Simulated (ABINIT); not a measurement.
# A GW chain in ABINIT: BeTe (F-43m), part 3 of 3

How does a plane-wave GW calculation on BeTe (F-43m) run from the first input to the gap?

ABINIT 10.8.3; PBE and many-body steps on it, plane waves. Known limits of the many-body steps: not at the basis limit; screening head approximate; coarse k mesh.

So far. Step 4 (Empty states on the mesh, 4×4×4 mesh, 224 bands): On this mesh the gap is 1.735 eV. Step 5 (Screening, 4×4×4 mesh, 204 bands, screening to 149.7 eV): Local fields lower ε∞ by 13 %. On a Γ-centred mesh this coarse the value itself is usually too large, while a short band sum pulls it down.

## 6. Self-energy, 4×4×4 mesh, 204 bands, screening to 149.7 eV

The self-energy is evaluated for the states that the input lists, and the levels follow from it, in one-shot runs by the linearised quasiparticle equation.

This step: G0W0 on PBE with spin-orbit coupling, plane waves, norm-conserving pseudopotentials.

Input file run.abi:

```
acell 3*1.0 Angstrom
rprim 
  -0.000000000000 2.831458787600 2.831458787600
  2.831458787600 0.000000000000 2.831458787600
  2.831458787600 2.831458787600 0.000000000000
ntypat 2
znucl 4 52
natom 2
typat 1 2
xred 
  0.000000000000 0.000000000000 0.000000000000
  0.750000000000 0.750000000000 0.750000000000
pp_dirpath "pseudos"
pseudos "Be.upf, Te.upf"
ecut 49
nspinor 2
ngkpt 4 4 4
nshiftk 1
shiftk 0 0 0
kptopt 1
chksymbreak 0
istwfk *1
occopt 1
irdwfk 1
optdriver 4
nband 204
gwcalctyp 0
ecutsigx 49
symsigma 0
nkptgw 2
kptgw 
  0.0000000000 0.0000000000 0.0000000000
  0.5000000000 0.5000000000 0.0000000000
bdgw 
  25 34
  25 32
ecuteps 5.5
irdscr 1
ppmodel 1
indata_prefix "in"
outdata_prefix "out"
tmpdata_prefix "tmp"
```

Command:

```console
> OMP_NUM_THREADS=1 mpirun -n 8 abinit run.abi > log
```

Numbers of over 12 decimals in the logs are rounded to 6 here.

The program printed:

```text
.Version 10.8.3 of ABINIT. v10.8.2 released Aug 2026.

 Symmetries : space group F-4 3 m (#216); Bravais cF (face-center cubic)
[... echo of the input left out ...]
== DATASET  1 ==================================================================
-   mpi_nproc: 8, omp_nthreads: 1 (-1 if OMP is not activated)

--- !DatasetInfo
iteration_state: {dtset: 1, }
dimensions: {natom: 2, nkpt: 8, mband: 204, nsppol: 1, nspinor: 2, nspden: 1, mpw: 5044, }
cutoff_energies: {ecut:  49.0, pawecutdg:  -1.0, }
electrons: {nelect:   2.80000000E+01, charge:   0.00000000E+00, occopt:   1.00000000E+00, tsmear:   1.00000000E-02, }

 SIGMA: Calculation of the GW corrections

 Based on a program developped by R.W. Godby, V. Olevano, G. Onida, and L. Reining.
 Incorporated in ABINIT by V. Olevano, G.-M. Rignanese, and M. Torrent.
.Using double precision arithmetic ; gwpc =  8

[... cell and pseudopotentials left out ...]
--------------------------------------------------------------------------------

 ==== K-mesh for the wavefunctions ====
 Number of points in the irreducible wedge :     8
[... list of points left out ...]
 Together with 24 symmetry operations and time-reversal symmetry
 yields    64 points in the full Brillouin Zone.

 ==== Q-mesh for screening function ====
 Number of points in the irreducible wedge :     8
[... list of points left out ...]
 Together with 24 symmetry operations and time-reversal symmetry
 yields    64 points in the full Brillouin Zone.

 vcoul_init : cutoff-mode = AUXILIARY_FUNCTION
 q-points for optical limit:   1
     1)      0.000010    0.000020    0.000030
 setmesh: FFT mesh size selected  =    48x   48x   48
          total number of points  =       110592

 Number of electrons calculated from density =   28.0000; Expected =   28.0000
 average of density, n =  0.091390
 r_s =    1.3772
 omega_plasma =   29.1612 [eV]

 === KS Band Gaps ===
  >>>> For spin  1
   Minimum direct gap =   3.3187 [eV], located at k-point      :   0.0000  0.0000  0.0000
   Fundamental gap    =   1.7347 [eV], Top of valence bands at :   0.0000  0.0000  0.0000
                                       Bottom of conduction at :   0.5000  0.5000  0.0000
 SIGMA fundamental parameters:
 PLASMON POLE MODEL  1
 number of plane-waves for SigmaX                 5029
 number of plane-waves for SigmaC and W            169
 number of plane-waves for wavefunctions          5029
 number of bands                                   204
 number of independent spin polarizations            1
 number of spinorial components                      2
 number of k-points in IBZ                           8
 number of q-points in IBZ                           8
 number of symmetry operations                      24
 number of k-points in BZ                           64
 number of q-points in BZ                           64
 number of frequencies for dSigma/dE                 9
 frequency step for dSigma/dE [eV]                0.25
 number of omega for Sigma on real axis              0
 max omega for Sigma on real axis  [eV]           0.00
 zcut for avoiding poles [eV]                     0.10

 EPSILON^-1 parameters (SCR file):
 dimension of the eps^-1 matrix on file            169
 dimension of the eps^-1 matrix used               169
 number of plane-waves for wavefunctions          5029
 number of bands                                   204
 number of q-points in IBZ                           8
 number of frequencies                               2
 number of real frequencies                          1
 number of imag frequencies                          1

 matrix elements of self-energy operator (all in [eV])

 Perturbative Calculation

--- !SelfEnergy_ee
iteration_state: {dtset: 1, }
kpoint     : [   0.000,    0.000,    0.000, ]
spin       : 1
KS_gap     :    3.319
QP_gap     :    4.306
Delta_QP_KS:    0.987
data: !SigmaeeData |
     Band     E0 <VxcDFT>   SigX SigC(E0)      Z dSigC/dE  Sig(E)    E-E0       E
       25   5.870 -13.257 -15.035   0.983   0.806  -0.240 -13.898  -0.641   5.229
       26   5.870 -13.257 -15.036   0.985   0.806  -0.240 -13.897  -0.640   5.230
       27   5.870 -13.257 -15.024   0.981   0.806  -0.240 -13.891  -0.634   5.236
       28   5.870 -13.257 -15.021   0.980   0.806  -0.240 -13.889  -0.632   5.238
       29   9.189 -10.390  -5.831  -4.117   0.803  -0.245 -10.035   0.355   9.544
       30   9.189 -10.390  -5.829  -4.119   0.803  -0.245 -10.035   0.355   9.544
       31   9.251 -10.415  -5.844  -4.135   0.803  -0.245 -10.064   0.351   9.602
       32   9.251 -10.415  -5.839  -4.139   0.803  -0.245 -10.064   0.352   9.603
       33   9.251 -10.415  -5.845  -4.134   0.803  -0.245 -10.065   0.350   9.601
       34   9.251 -10.415  -5.845  -4.134   0.803  -0.245 -10.065   0.350   9.601

--- !SelfEnergy_ee
iteration_state: {dtset: 1, }
kpoint     : [   0.500,    0.500,    0.000, ]
spin       : 1
KS_gap     :    4.409
QP_gap     :    5.344
Delta_QP_KS:    0.935
data: !SigmaeeData |
     Band     E0 <VxcDFT>   SigX SigC(E0)      Z dSigC/dE  Sig(E)    E-E0       E
[...]
28   3.196 -11.762 -14.513   1.687   0.793  -0.261 -12.606  -0.844   2.352
       29   7.605  -8.949  -5.056  -3.782   0.817  -0.224  -8.858   0.091   7.696
       30   7.605  -8.949  -5.056  -3.782   0.817  -0.224  -8.858   0.091   7.696
       31   8.286  -9.804  -5.777  -3.818   0.811  -0.232  -9.635   0.169   8.455
       32   8.286  -9.804  -5.778  -3.817   0.811  -0.232  -9.635   0.169   8.455

== END DATASET(S) ==============================================================
================================================================================

 -outvars: echo values of variables after computation  --------
           etotal      0.0000000000E+00
            nband         204
             nkpt           8
          spgroup         216
 [... the other variables as echoed above ...]

 Calculation completed.
```

It took 4.8 min on 8 MPI ranks of Arm Neoverse N1, shared host; peak memory 2.9 GiB.

This step gave:

```yaml
g0w0_gap_on_the_points_computed: 2.458 eV
starting_gap_on_the_mesh: 1.735 eV
k_of_the_valence_top: 0, 0, 0
k_of_the_conduction_bottom: 0.5, 0.5, 0
z_at_the_valence_top: 0.806
z_at_the_conduction_bottom: 0.817
least_direct_g0w0_gap_on_the_computed_points: 4.306 eV
```

The gap on the mesh goes from 1.73 eV to 2.46 eV, a correction of +0.72 eV.

Limits: finite bands, cutoff and mesh; screening head approximate; coarse k mesh. v1 is the top filled band, c1 the lowest empty one. The levels before and after the correction (eV, zero at the valence-band top of each column):

```tsv
	conduction bottom	valence top
Kohn-Sham	1.73	0.00
G0W0	2.46	0.00
```

```tsv
	level	energy (eV)
Kohn-Sham	Γ v3	0.000
Kohn-Sham	Γ v2-v1	0.000
Kohn-Sham	Γ c1-c2	3.319
Kohn-Sham	Γ c3	3.381
Kohn-Sham	(0.5 0.5 0) v3	-3.069
Kohn-Sham	(0.5 0.5 0) v2-v1	-2.674
Kohn-Sham	(0.5 0.5 0) c1-c2	1.735
Kohn-Sham	(0.5 0.5 0) c3	2.416
G0W0	Γ v3	-0.008
G0W0	Γ v2-v1	-0.002
G0W0	Γ c1-c2	4.306
G0W0	Γ c3	4.364
G0W0	(0.5 0.5 0) v3	-3.247
G0W0	(0.5 0.5 0) v2-v1	-2.886
G0W0	(0.5 0.5 0) c1-c2	2.458
G0W0	(0.5 0.5 0) c3	3.217
```

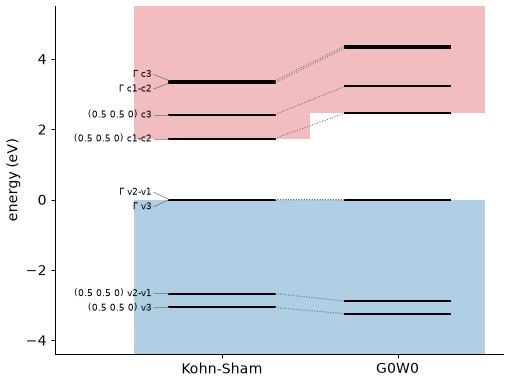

Levels before and after the correction. Shaded: valence and conduction bands.

## 7. Where the time went

Times are wall times on 8 MPI ranks of Arm Neoverse N1, shared host, good to a factor of about two.

```tsv
step	time	share	memory (GiB)
ground state	70 s	6 %	0.81
bands along the symmetry lines	58 s	5 %	0.73
empty states on the mesh	4 min	21 %	0.88
screening	8.2 min	43 %	4.3
self-energy	4.8 min	25 %	2.9
```

## 8. Outcome

- PBE gap: 1.73 eV, indirect
- G0W0 gap on the mesh: 2.46 eV
- GW settings: 4×4×4 mesh, 204 bands, screening to 149.7 eV, Godby-Needs plasmon pole
- known limits: not at the basis limit; screening head approximate; coarse k mesh

In words: G0W0 moves the gap on the mesh from 1.73 eV to 2.46 eV (+0.72 eV), with Z of 0.81 and 0.82 at the edges. Local fields lower the RPA ε∞ on this mesh from 10.85 to 9.45; a Γ-centred mesh this coarse tends to raise both, most where the direct gap is narrow, while a short band sum lowers them. Only 2 of the mesh's irreducible points were corrected, so a valley elsewhere could overtake. The dearest step here is «screening». Against experiment, by G0W0@PBE: the gap of 2.46 eV lies −0.24 eV from the measured 2.7 eV (indirect, quoted 1997); the gap of 2.46 eV lies −0.34 eV from the measured 2.8 eV (indirect, quoted 1997). The calculation has static nuclei and no excitons; a measured gap holds zero-point and thermal motion, which mostly lowers it. Bands and cutoff are finite, so the gap is not at the basis limit. The miss can reach some tenths of an eV and take either sign; the mesh is an error of its own. In the G0W0 run levels were corrected at 2 k points alone, so a gap called «on the mesh» is the least over those, and an edge elsewhere would be missed. The 4×4×4 mesh is coarse for this cell, which bears on the long-range parts of exchange and screening. The long-wavelength limit of the screening leaves out the non-local commutator, which shifts ε∞.

[Paths, hosts, dates, memory and timing lines, banners, echoed tables and standing remarks are left out of the program output.]

[Logs are printed without paths, hosts, clocks, repeated set-up lines and the standing remarks that a program may print on its own settings, such as how far it seeks lower states.]

[Runs of the session that timed out or met a known fault of the program may be left out.]

[Hosts, paths, dates, database ids (printed as entryN), source tags and the programs' standing remarks are cut or masked in the printed files.]

[G0W0 gaps are taken among the corrected bands and points alone; a level outside them can change the order at an edge.]

[Where the unnamed code stands beside ABINIT at settings called matched, ABINIT's density can come from a denser mesh and the files from another edition; pairs whose starting gaps differed by over 0.03 eV were left out, so agreement reads better than it is.]
